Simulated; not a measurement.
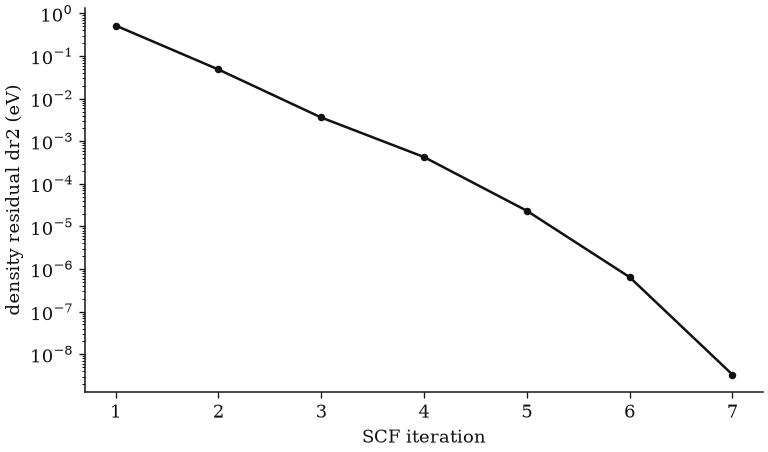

The plot shows the SCF iterations of a calculation: density residual dr2. The starting density is a sum of atomic densities corrected by a trained network.

Li$_{7}$S (8 atoms in the cell), run with an electronic-structure code.

```
crystal:
  lattice:
    - [0.0, 4.0975124078, 4.0975124078]
    - [4.0975124078, 0.0, 4.0975124078]
    - [4.0975124078, 4.0975124078, 0.0]
  atoms:
    - { symbol: Li, position: [0.5, 0.5, 0.5] }
    - { symbol: Li, position: [0.0, 0.0, 0.5] }
    - { symbol: Li, position: [0.5, 0.0, 0.5] }
    - { symbol: Li, position: [0.0, 0.5, 0.5] }
    - { symbol: Li, position: [0.5, 0.5, 0.0] }
    - { symbol: Li, position: [0.0, 0.5, 0.0] }
    - { symbol: Li, position: [0.5, 0.0, 0.0] }
    - { symbol: S, position: [0.0, 0.0, 0.0] }
basis:
  ecutwfc: 420
kpoints:
  mp_grid: { grid: [1, 1, 1] }
hamiltonian:
  xc: pbe
scf:
  occupations: { method: gaussian, width: 0.1 }
  max_iter: 80
output:
  forces: true
  eigenvalues: true
  stress: true
```

Run as:
```bash
dft run input.yaml --threads 1 --pin off --max-ram 2048MiB --backend cpu --events-out ev --progress --plain --runs-dir out
```

### Did the calculation converge?

Converged, in 7 iterations. The residual falls at every step.

### What is the residual at the start and at the end?

It starts near 0.5 and ends near 3 × 10⁻⁹ eV.

### Is anything amiss with this input?

The input holds a fault (one k-point for a small cell). The SCF closed all the same, which doesn't make the results meaningful for the real system.

The run behind this (8 atoms in its input) needed 0.57 s of wall time on one thread of Intel Xeon Platinum 8488C (Sapphire Rapids), with a peak memory of 0.33 GiB. The host was shared, so the time is rough. The program was a development build.
